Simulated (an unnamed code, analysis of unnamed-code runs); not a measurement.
# Na2WO4 (Fd-3m): the host for defect calculations

Aim: the runs on the perfect crystal Na2WO4 (Fd-3m) that a defect calculation needs first.

Method: plane-wave PAW DFT, r2SCAN; relaxation of the host's cell and atoms, in the first sound run; inputs show where later runs differ, in the unnamed code.

## Step 1: Set-up

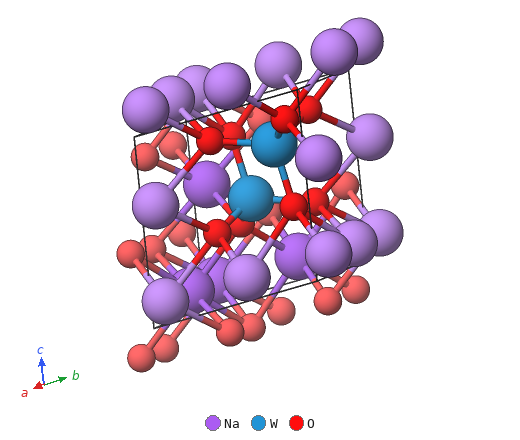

The starting structure, seen slightly off an axis (sodium purple, tungsten blue, oxygen red). Some periodic images of atoms are drawn too.

## Step 2: Host cell relaxation

Cell and atoms are relaxed together, until forces and stress fall under their thresholds.

Contents of cell/input.yaml:

```yaml
crystal:
  lattice:
    - [0.0, 4.5374415, 4.5374415]
    - [4.5374415, 0.0, 4.5374415]
    - [4.5374415, 4.5374415, 0.0]
  atoms:
    - { symbol: Na, position: [0.625, 0.125, 0.125] }
    - { symbol: Na, position: [0.125, 0.625, 0.125] }
    - { symbol: Na, position: [0.125, 0.125, 0.625] }
    - { symbol: Na, position: [0.125, 0.125, 0.125] }
    - { symbol: W, position: [0.75, 0.75, 0.75] }
    - { symbol: W, position: [0.5, 0.5, 0.5] }
    - { symbol: O, position: [0.40765982, 0.86411339, 0.86411339] }
    - { symbol: O, position: [0.86411339, 0.40765982, 0.86411339] }
    - { symbol: O, position: [0.86411339, 0.86411339, 0.40765982] }
    - { symbol: O, position: [0.86411339, 0.86411339, 0.86411339] }
    - { symbol: O, position: [0.84234018, 0.38588661, 0.38588661] }
    - { symbol: O, position: [0.38588661, 0.84234018, 0.38588661] }
    - { symbol: O, position: [0.38588661, 0.38588661, 0.84234018] }
    - { symbol: O, position: [0.38588661, 0.38588661, 0.38588661] }
basis:
  ecutwfc: 500
  xc_grid: 2
hamiltonian:
  xc: r2scan
kpoints:
  mp_grid: { grid: [5, 5, 5] }
scf:
  occupations: { method: fixed }
  max_iter: 100
relax:
  f_tol: 0.005
  max_steps: 60
  cell: {}
output:
  forces: true
  stress: true
checkpoint:
  write: "../cell.run"
  compress: false
  write_wavefunctions: false
  write_every: 100000
```

Command:

```sh
$ dft run input.yaml --threads 4 --pin off --max-ram 7536MiB --backend cpu --events-out ev --progress --plain --runs-dir out
```

Numbers of over 12 decimals in the logs are rounded to 6 here.

Output:

```text
[... repeated set-up lines and file paths are left out, and long positions are rounded to six places ...]
Engine: dft, x86_64-unknown-linux-gnu
Pseudopotentials: kind: paw
Pseudopotential: Na, paw, valence charge 9, recommended cutoff 500 eV (meta_gga), Na.paw
Pseudopotential: W, paw, valence charge 14, recommended cutoff 500 eV (meta_gga), W.paw
Pseudopotential: O, paw, valence charge 6, recommended cutoff 500 eV (meta_gga), O.paw
Functional definition: r2SCAN
  parameter k0 = 0.174
  parameter k1 = 0.065
  parameter a1 = 4.9479
  exchange = r2scan_x(k0 = k0, k1 = k1, a1 = a1)
  correlation = r2scan_c
Crystal: 14 atoms, lattice volume = 186.837 Å³
Basis set: ecut = 500 eV, 4693 PW (Γ), exchange–correlation on 96×96×96 points (8 copies of the dense FFT grid, shifted against one another)
Bands: 70, of which v1, the nominal top of the filled ones, is band 56 counted from 1 (55 counted from 0)
Symmetry: 48 space group operations
Space group: Fd-3m (ITA 227), of the structure as read, at distance tolerance 5.7e-5 Å
k-points: 10 of 125
Non-local potential: Na, projectors of the file, l = 0: 3, l = 1: 2, l = 2: 1
Non-local potential: W, projectors of the file, l = 0: 3, l = 1: 2, l = 2: 2, l = 3: 1
Non-local potential: O, projectors of the file, l = 0: 2, l = 1: 2, l = 2: 1
PAW form: soft (Blöchl's): semilocal exchange-correlation on the pseudo side does not see the compensation charge
PAW frozen core: Na, regenerated for the run's functional (the file was generated under x = pbe(κ = 0.804, μ = 0.219515), c = pbe(β = 0.066725))
PAW frozen core: W, regenerated for the run's functional (the file was generated under x = pbe(κ = 0.804, μ = 0.219515), c = pbe(β = 0.066725))
PAW frozen core: O, regenerated for the run's functional (the file was generated under x = pbe(κ = 0.804, μ = 0.219515), c = pbe(β = 0.066725))
PAW one-centre angular grid: Na, 302 points (default); XC on 339 of its mesh's 2595 points in the sphere
PAW one-centre angular grid: W, 590 points (default); XC on 160 Gauss nodes
PAW one-centre angular grid: O, 302 points (default); XC on 160 Gauss nodes
Initial density: superposition of atomic densities (neutral atoms: chi_scale 0, normalization atom), corrected by the library's trained network
Initial wavefunctions: pseudopotential atomic-orbital guess
Functional: x = r2scan, c = r2scan; τ floored in thin density (d = 2e-4 eV/Å³)
SCF iter   1: F=—  HF=-31309.517448 eV  |F-HF|=—  |Δ(HF+E_count)|=         —  Δρ=9.00e-3  dr2=1.39e-1  dr2_τ=7.32e-1  ethr=1.77e-3  ⟨swp⟩=4.4  Hψ=2188  notcnv=0  defer=100
preconditioner: auto → Resta (q_TF=auto, 2.505 Å⁻¹)  ε∞=3.1  [insulator: Δε(μ)=5.722 eV  Ē_g=17.403 eV  n_scr=58 (ndim 8)  ℏωp=25.5 eV  f_vac=0.042  ε∞_Penn≈3.1]
SCF iter   2: F=—  HF=-31309.648310 eV  |F-HF|=—  |Δ(HF+E_count)|=   1.31e-1  Δρ=4.77e-3  dr2=1.59e-2  dr2_τ=1.02e-2  ethr=1.25e-4  ⟨swp⟩=2.0  Hψ=1253  notcnv=0  defer=107
SCF iter   3: F=—  HF=-31309.648865 eV  |F-HF|=—  |Δ(HF+E_count)|=   5.55e-4  Δρ=2.06e-3  dr2=5.97e-3  dr2_τ=7.18e-4  ethr=1.42e-5  ⟨swp⟩=2.3  Hψ=990  notcnv=0  defer=90
automatic band count: iteration 3 solves 67 bands in place of 70: the levels show a gap, and the empty bands left out lie too high to hold charge; the band table lists the bands solved (type scf.n_extra_bands for more)
SCF iter   4: F=—  HF=-31309.648568 eV  |F-HF|=—  |Δ(HF+E_count)|=   2.97e-4  Δρ=5.84e-4  dr2=3.67e-4  dr2_τ=6.61e-5  ethr=5.33e-6  ⟨swp⟩=2.0  Hψ=869  notcnv=0  defer=90
SCF iter   5: F=—  HF=-31309.648633 eV  |F-HF|=—  |Δ(HF+E_count)|=   6.44e-5  Δρ=9.28e-5  dr2=1.39e-5  dr2_τ=3.00e-6  ethr=3.28e-7  ⟨swp⟩=3.0  Hψ=1293  notcnv=0  defer=40
SCF iter   6: F=—  HF=-31309.648438 eV  |F-HF|=—  |Δ(HF+E_count)|=   1.94e-4  Δρ=2.72e-5  dr2=1.08e-6  dr2_τ=2.49e-7  ethr=1.24e-8  ⟨swp⟩=3.0  Hψ=1304  notcnv=0  defer=38
SCF iter   7: F=—  HF=-31309.648439 eV  |F-HF|=—  |Δ(HF+E_count)|=   7.56e-7  Δρ=7.05e-6  dr2=1.26e-7  dr2_τ=8.27e-9  ethr=9.68e-10  ⟨swp⟩=2.0  Hψ=872  notcnv=0  defer=38
SCF iter   8: F=-31309.648439 eV  HF=-31309.648439 eV  |F-HF|=4.58e-10  |Δ(HF+E_count)|=   2.87e-8  Δρ=1.21e-6  dr2=3.37e-9  dr2_τ=2.26e-10  ethr=8.93e-11  ⟨swp⟩=4.3  Hψ=2035  notcnv=0
SCF 1 converged in 8 iterations: F = -31309.648439 eV  dr2 = 3.37e-9
  greatest PAW one-centre occupation: 1.000 electrons in one spin orbital (limit 2), on the Na atom at site 0 (counted from 0), in its partial waves of l = 0
relax step   1: F+E_penalty+E_count = -31309.64843900 eV  Δ(F+E_penalty+E_count) = +0.000e0 eV  max|allowed force component| = 2.881e-1 eV/Å  Δτ_max = 0.0000 Å  P = -1.445 GPa  Ω = 186.837 Å³  (8 SCF iters, dr2 threshold 1.00e-7 eV, accepted)
[... the SCF cycles and remarks between the steps are left out from here to the last step ...]
relax step   2: F+E_penalty+E_count = -31309.66800735 eV  Δ(F+E_penalty+E_count) = -1.957e-2 eV  max|allowed force component| = 4.031e-3 eV/Å  Δτ_max = 0.0098 Å  P = +0.319 GPa  Ω = 186.789 Å³  energy of the carried Pulay correction = +2.207e-5 eV  (5 SCF iters, dr2 threshold 1.40e-6 eV, accepted)
relax step   3: F+E_penalty+E_count = -31309.66847832 eV  Δ(F+E_penalty+E_count) = -4.710e-4 eV  max|allowed force component| = 2.066e-4 eV/Å  Δτ_max = 0.0017 Å  P = +0.074 GPa  Ω = 187.462 Å³  energy of the carried Pulay correction = -2.862e-4 eV  (6 SCF iters, dr2 threshold 2.55e-7 eV, accepted)
relax step   4: F+E_penalty+E_count = -31309.66842714 eV  Δ(F+E_penalty+E_count) = +5.118e-5 eV  max|allowed force component| = 2.171e-5 eV/Å  Δτ_max = 0.0006 Å  P = +0.001 GPa  Ω = 187.694 Å³  energy of the carried Pulay correction = -3.925e-4 eV  (6 SCF iters, dr2 threshold 1.38e-8 eV, accepted)
Initial wavefunctions: pseudopotential atomic-orbital guess (no wavefunctions were taken with the density)
iter 1 solved again at ethr=6.77e-8 eV; its pass at ethr=3.10e-3 eV (dr2=7.58e-5 eV) is discarded
SCF iter   1: F=—  HF=-31309.669000 eV  |F-HF|=—  |Δ(HF+E_count)|=         —  Δρ=4.71e-5  dr2=1.02e-7  dr2_τ=2.30e-7  ethr=6.77e-8  ⟨swp⟩=3.1  Hψ=3784  notcnv=0  defer=120
SCF iter   2: F=—  HF=-31309.668813 eV  |F-HF|=—  |Δ(HF+E_count)|=   1.87e-4  Δρ=2.38e-5  dr2=2.63e-8  dr2_τ=6.03e-7  ethr=9.09e-11  ⟨swp⟩=2.8  Hψ=1251  notcnv=0  defer=99
SCF iter   3: F=—  HF=-31309.668814 eV  |F-HF|=—  |Δ(HF+E_count)|=   9.15e-7  Δρ=1.68e-6  dr2=4.71e-9  dr2_τ=1.52e-9  ethr=2.35e-11  ⟨swp⟩=2.0  Hψ=1072  notcnv=0  defer=99
SCF iter   4: F=-31309.668814 eV  HF=-31309.668814 eV  |F-HF|=1.46e-11  |Δ(HF+E_count)|=  7.24e-10  Δρ=2.98e-7  dr2=6.85e-11  dr2_τ=4.35e-11  ethr=1.00e-12  ⟨swp⟩=4.0  Hψ=2719  notcnv=0
SCF 5 converged in 4 iterations: F = -31309.668814 eV  dr2 = 6.85e-11
relax step   5: F+E_penalty+E_count = -31309.66881367 eV  Δ(F+E_penalty+E_count) = -3.865e-4 eV  max|allowed force component| = 3.396e-5 eV/Å  Δτ_max = 0.0000 Å  P = +0.001 GPa  Ω = 187.694 Å³  stress off target by 1.20e-3 GPa  SCF on the basis re-selected at this cell (its energy is not comparable with the rows above)  (4 SCF iters)
basis re-selected at this cell: Δ(F+E_penalty+E_count) = -3.865e-4 eV, ΔP = +0.000 GPa vs the last step (what re-selecting the basis moved, of the pressure what is left beyond the Pulay correction that the steps carried, after the strain that the cell walked [...]
SCF converged after 4 iterations
Free energy (F): -31309.668814 eV
Harris-Foulkes:  -31309.668814 eV  (|F-HF|=1.46e-11)
Internal energy: -31309.668814 eV  (E = F + TS)
E sigma→0 (E₀):  -31309.668814 eV
Fermi energy:    4.082180 eV
--- Per-component energies (eV) ---
  E_band       = -1559.156665
  E_kinetic    = 2788.746935
  E_local      = -10028.431635  (includes V_loc(G=0)·N_el)
  E_nonlocal   = 843.731666
  E_hartree    = 3544.486209
  E_xc         = -1230.564873
  E_vxc        = -1585.906163  (∫ρ·V_xc dr)
  E_paw        = -19534.855684  (= ΣΔE_a)
  E_vpaw       = -769.456287  (= ΣTr[D̂ρ^β])
  E_aug_tail   = 0.007936  (compensation charges beyond the density's cutoff)
  E_vtau       = 103.178443  (kinetic-family band-sum trace: ∫τ·v_τ [+ j·A + Jᵃ·Aᵃ] dr)
  E_ewald      = -7691.252873
  E_core_change = -1.536494  (= ΣΔE_core)
  E_smearing   = -0.000000  (= −TS)
  E_closure    = -0.000000  (closes the sum)
  Σ components = -31309.668814   (vs F -31309.668814, Δ=0.00e0)
--- Forces (eV/Å), atoms counted from 1 ---
  atom   1  Na    -0.00000000    -0.00000000    -0.00000000
  atom   2  Na    -0.00000000     0.00000000     0.00000000
  atom   3  Na    -0.00000000     0.00000000     0.00000000
  atom   4  Na    -0.00000000     0.00000000    -0.00000000
  atom   5  W     -0.00000000    -0.00000000    -0.00000000
  atom   6  W      0.00000000     0.00000000     0.00000000
  atom   7  O     -0.00003396     0.00003396     0.00003396
  atom   8  O      0.00003396    -0.00003396     0.00003396
  atom   9  O      0.00003396     0.00003396    -0.00003396
  atom  10  O     -0.00003396    -0.00003396    -0.00003396
  atom  11  O      0.00003396    -0.00003396    -0.00003396
  atom  12  O     -0.00003396     0.00003396    -0.00003396
  atom  13  O     -0.00003396    -0.00003396     0.00003396
  atom  14  O      0.00003396     0.00003396     0.00003396
  max |Σ_I F_I| component: 9.06e-18 eV/Å
--- Stress (GPa, compression-positive) ---
        0.001200      -0.000000      -0.000000
       -0.000000       0.001200      -0.000000
       -0.000000       0.000000       0.001200
  P = ⅓ Tr σ = 0.0012 GPa (0.012 kbar)
--- Relaxed structure (4 steps of the walk, 4 accepted, 1 SCFs on fresh bases) ---
  F+E_penalty+E_count = -31309.66881367 eV   max|allowed force component| = 3.396e-5 eV/Å   (the final SCF, on the basis selected at the relaxed cell)
  cell:  # Å, volume = 187.6944 Å³
    - [0, 4.544371, 4.544371]
    - [4.544371, 0, 4.544371]
    - [4.544371, 4.544371, 0]
  atoms:
    - { symbol: Na, position: [0.625000, 0.125, 0.125000] }
    - { symbol: Na, position: [0.125, 0.625000, 0.125000] }
    - { symbol: Na, position: [0.125, 0.125, 0.625000] }
    - { symbol: Na, position: [0.125, 0.125, 0.125] }
    - { symbol: W, position: [0.750000, 0.750000, 0.750000] }
    - { symbol: W, position: [0.5, 0.5, 0.5] }
    - { symbol: O, position: [0.409963, 0.863346, 0.863346] }
    - { symbol: O, position: [0.863346, 0.409963, 0.863346] }
    - { symbol: O, position: [0.863346, 0.863346, 0.409963] }
    - { symbol: O, position: [0.863346, 0.863346, 0.863346] }
    - { symbol: O, position: [0.840037, 0.386654, 0.386654] }
    - { symbol: O, position: [0.386654, 0.840037, 0.386654] }
    - { symbol: O, position: [0.386654, 0.386654, 0.840037] }
    - { symbol: O, position: [0.386654, 0.386654, 0.386654] }
```

Wall time 9.4 s (4 threads of Intel Xeon Platinum 8488C (Sapphire Rapids), shared host); peak memory 0.91 GiB; 35 s of CPU time.

The steps of the relaxation:

| step | energy less that of the first step (eV) | largest force component (eV/Å) | pressure (GPa) | volume (Å³) |
| --- | --- | --- | --- | --- |
| 1 | 0.0000 | 0.2881 | -1.44 | 186.84 |
| 2 | -0.0196 | 0.0040 | 0.32 | 186.79 |
| 3 | -0.0200 | 0.0002 | 0.07 | 187.46 |
| 4 | -0.0200 | 0.0000 | 0.00 | 187.69 |
| 5* | -0.0204 | 0.0000 | 0.00 | 187.69 |

Relaxation steps marked * repeat the geometry before them on a plane-wave basis chosen anew for their cell, so energy and pressure can jump there.

Forces are held to the 48 operations that the run works with; a distortion that breaks them can't arise in this run.

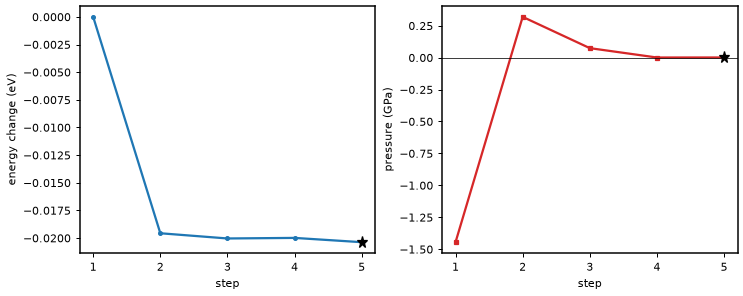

Energy and pressure along the relaxation. Stars mark steps on a basis chosen anew.

| conventional cell, symmetrised | before | after | change |
| --- | --- | --- | --- |
| a (Å) | 9.075 | 9.089 | +0.2 % |
| b (Å) | 9.075 | 9.089 | +0.2 % |
| c (Å) | 9.075 | 9.089 | +0.2 % |
| volume (Å³/atom) | 13.35 | 13.41 | +0.5 % |

The atoms that moved most (Å, as changes of fractional coordinates times the final cell):

| atom | dx | dy | dz | length |
| --- | --- | --- | --- | --- |
| O7 | -0.007 | 0.007 | 0.007 | 0.012 |
| O8 | 0.007 | -0.007 | 0.007 | 0.012 |
| O11 | 0.007 | -0.007 | -0.007 | 0.012 |
| O9 | 0.007 | 0.007 | -0.007 | 0.012 |
| O13 | -0.007 | -0.007 | 0.007 | 0.012 |
| O12 | -0.007 | 0.007 | -0.007 | 0.012 |
| O14 | 0.007 | 0.007 | 0.007 | 0.012 |
| O10 | -0.007 | -0.007 | -0.007 | 0.012 |

Numbers from this step:

* pressure: 0.001200 GPa

The relaxation ends with a largest force component of 3.4e-5 eV/Å and a pressure of 0.00 GPa.

## Step 3: Primitive cell on a dense mesh

A dense mesh gives the host's converged energy, against which the supercell's sampling is tested.

This step: plane-wave PAW DFT, r2SCAN; single point of the host's primitive cell on a dense mesh (unnamed code).

Contents of dense/input.yaml:

```yaml
crystal:
  lattice:
    - [0.0, 4.5443708419, 4.5443708419]
    - [4.5443708419, 0.0, 4.5443708419]
    - [4.5443708419, 4.5443708419, 0.0]
  atoms:
    - { symbol: Na, position: [0.625, 0.125, 0.125] }
    - { symbol: Na, position: [0.125, 0.625, 0.125] }
    - { symbol: Na, position: [0.125, 0.125, 0.625] }
    - { symbol: Na, position: [0.125, 0.125, 0.125] }
    - { symbol: W, position: [0.75, 0.75, 0.75] }
    - { symbol: W, position: [0.5, 0.5, 0.5] }
    - { symbol: O, position: [0.4099632321, 0.8633455893, 0.8633455893] }
    - { symbol: O, position: [0.8633455893, 0.4099632321, 0.8633455893] }
    - { symbol: O, position: [0.8633455893, 0.8633455893, 0.4099632321] }
    - { symbol: O, position: [0.8633455893, 0.8633455893, 0.8633455893] }
    - { symbol: O, position: [0.8400367679, 0.3866544107, 0.3866544107] }
    - { symbol: O, position: [0.3866544107, 0.8400367679, 0.3866544107] }
    - { symbol: O, position: [0.3866544107, 0.3866544107, 0.8400367679] }
    - { symbol: O, position: [0.3866544107, 0.3866544107, 0.3866544107] }
basis:
  ecutwfc: 500
  xc_grid: 2
hamiltonian:
  xc: r2scan
kpoints:
  mp_grid: { grid: [5, 5, 5] }
scf:
  occupations: { method: fermi_dirac, width: 0.01 }
  max_iter: 80
```

Output:

```text
[...]
Crystal: 14 atoms, lattice volume = 187.694 Å³
Basis set: ecut = 500 eV, 4693 PW (Γ), exchange–correlation on 96×96×96 points (8 copies of the dense FFT grid, shifted against one another)
Bands: 70, of which v1, the nominal top of the filled ones, is band 56 counted from 1 (55 counted from 0)
Symmetry: 48 space group operations
[...]
k-points: 10 of 125
[...]
SCF iter   1: F=—  HF=-31309.534871 eV  |F-HF|=—  |Δ(HF+E_count)|=         —  Δρ=8.87e-3  dr2=1.31e-1  dr2_τ=7.58e-1  ethr=1.77e-3  ⟨swp⟩=6.5  Hψ=2463  notcnv=0  defer=12
[...]
SCF iter   7: F=-31309.668814 eV  HF=-31309.668814 eV  |F-HF|=8.10e-9  |Δ(HF+E_count)|=   6.42e-7  Δρ=5.85e-6  dr2=8.73e-8  dr2_τ=5.84e-9  ethr=1.68e-10  ⟨swp⟩=3.0  Hψ=1316  notcnv=0
SCF 1 converged in 7 iterations: F = -31309.668814 eV  dr2 = 8.73e-8
[...]
SCF converged after 7 iterations
Free energy (F): -31309.668814 eV
[...]
Internal energy: -31309.668814 eV  (E = F + TS)
E sigma→0 (E₀):  -31309.668814 eV
Fermi energy:    6.934986 eV
[...]
```

Wall time 2 s (4 threads); peak memory 0.87 GiB.

In the SCF lines HF is the Harris–Foulkes energy and dr2 the Hartree energy of the density residual, in eV; the loop may stop once dr2 is under the threshold and the program's other checks hold. Hψ counts applications of the Hamiltonian.

(Part 1 of 3 ends here.)

[Logs are printed without paths, hosts, clocks, repeated set-up lines and the standing remarks that a program may print on its own settings, such as how far it seeks lower states.]

[Hosts, paths, dates, database ids (printed as entryN), source tags and the programs' standing remarks are cut or masked in the printed files.]

[Runs of the host that timed out are not shown.]

[For some hosts the program warned that the k-mesh of the response run may be too coarse for force constants and the static dielectric constant; such warnings are not always shown.]
